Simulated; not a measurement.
# Magnons of InCo₃N

InCo₃N (space group Pm3̄m, No. 221), with a = 3.827 Å. Magnons computed with PBEsol, from exchange couplings between the atomic moments.

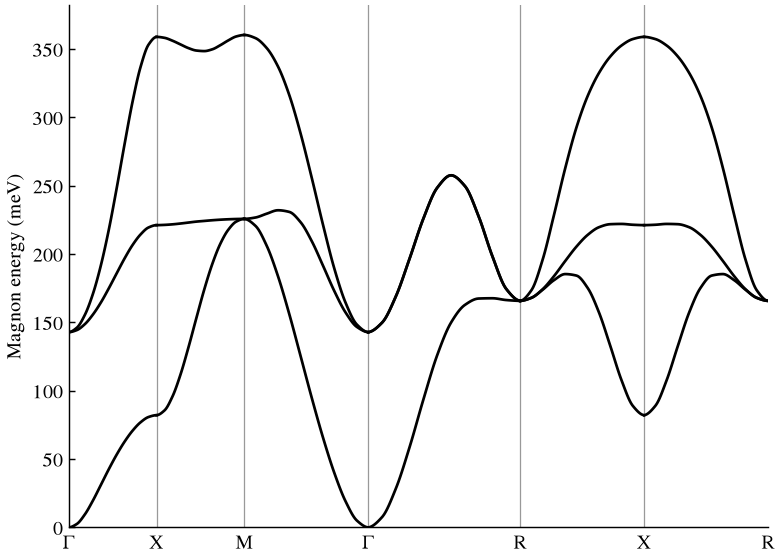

The order computed is ferromagnetic, with moments of 0.83 μB on Co. Of the magnetic orders that were compared for this material it has the lowest energy; the real crystal may still order differently. Three branches, one for each magnetic atom of the cell, reach up to 360.4 meV, at M. From Γ towards X the energy starts as the square of the wavevector, as it should in a ferromagnet. The calculation is adiabatic: no gap from magnetic anisotropy, and no damping, which in a metal can wash out the upper branches.

The run says nothing on whether this crystal structure is the stable one.

Measured cost: 11 min on 4 threads of Arm Neoverse V2, shared host (SCF, exchange couplings and bands, from a saved state, PBEsol, spin-polarised, InCo3N, 5 atoms, k-mesh 10×10×10, cutoff 420 eV). The earlier runs whose files it reads are not counted.
